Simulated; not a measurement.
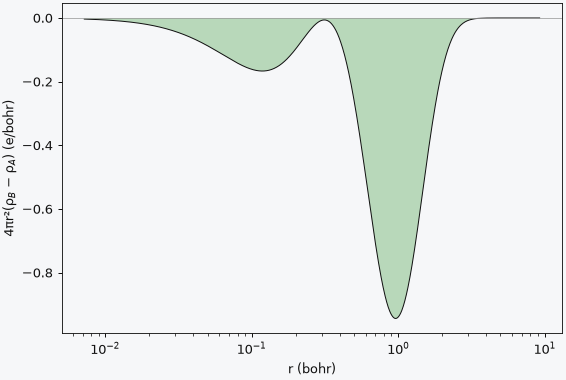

Two charge states of nitrogen were computed: N³⁺ in [He] 2s2; N⁴⁺ in [He] 2s1. The calculation used the in-house radial solver at this level: scalar-relativistic Kohn-Sham, LDA (Slater exchange, Perdew-Wang correlation), spin-unpolarised, spherical densities, finite nucleus.

The plot shows the radial density of run B less that of run A; on the logarithmic r axis, areas aren't charges.

**Which run is A and which is B? Where does the charge move?**

A is N³⁺ in [He] 2s2; B is N⁴⁺ in [He] 2s1. B holds hardly more charge than A anywhere and 1.0 electrons fewer where it is negative (most at r = 0.96 bohr), a net change of −1. The energy of B less that of A is 77.5 eV.

Two timed runs behind this took 0.03 s of wall time each, on one thread (processor not recorded).
